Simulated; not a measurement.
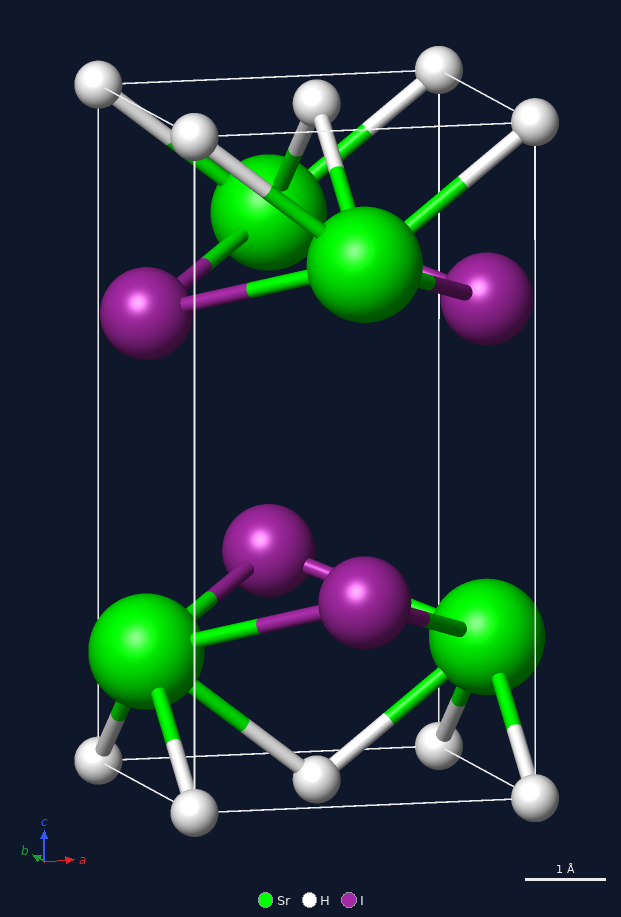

A ball-and-stick rendering, viewed slightly off an axis. Lines trace the edges of the conventional unit cell. Cell: a = 4.42 Å, b = 4.42 Å, c = 8.55 Å, α = 90.00°, β = 90.00°, γ = 90.00°.

Where the cell comes from: a structure as deposited in the Crystallography Open Database, scaled to 103.7 % of the listed volume. No relaxation was applied. It was run through an electronic-structure code as a DFT input.

State composition, symmetry and coordination.

Answer. Chemical formula SrHI. Space group P4/nmm (No. 129), lattice primitive tetragonal. Prototype: PbFCl type. With Z = 2, the cell contains 2 Sr, 2 H, 2 I. Every Sr atom has four H and four I (about 2.8 Å to H, 3.2 Å to I) as neighbours. H bonds to four Sr in a tetrahedral arrangement at about 2.8 Å. Each I atom has four Sr at about 3.2 Å around it. The bonds build SrHI layers parallel to (001).

The numbers come from DFT, PAW plane waves, r2SCAN, using 500 eV cutoff, a 6×6×3 sampling of the Brillouin zone, cold smearing of 0.16 eV, no spin polarisation.

Is it conducting or gapped at this level?

Answer. A semiconductor at this level, with a gap of 2.74 eV on the k-mesh.

Give the Bader charge of each element.

Answer. Sr +1.54 e; H -0.74 e; I -0.81 e.

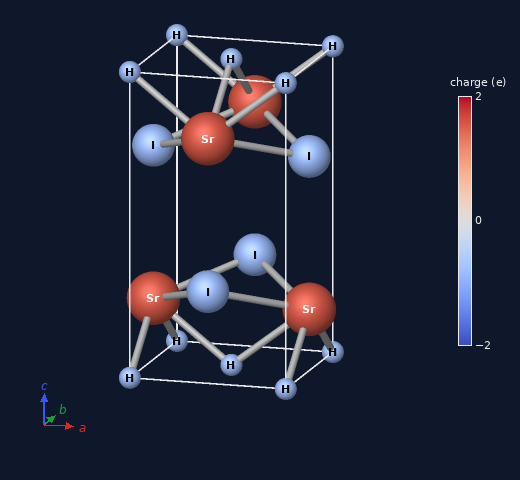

The atoms coloured by those charges. The run's cell of 6 atoms is drawn.

Is this an equilibrium geometry for the method given?

Answer. No. The largest force is 1.79 eV/Å, on Sr. The pressure is -0.1 GPa, close to zero. The stress isn't hydrostatic: its largest component is 2.5 GPa.

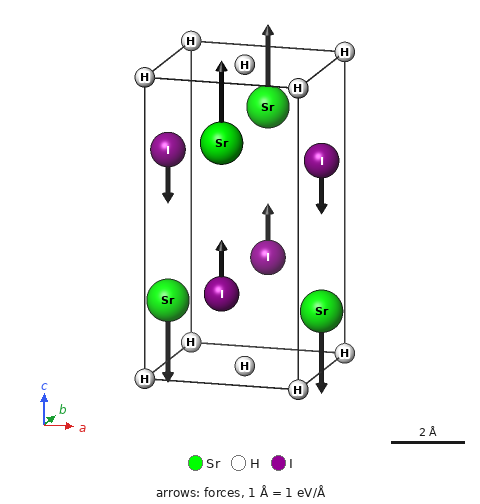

The forces as arrows. The run's cell of 6 atoms is drawn.

The run behind this (6 atoms in its input) took 57 s (wall time) on one thread (processor not recorded). The program was a development build.
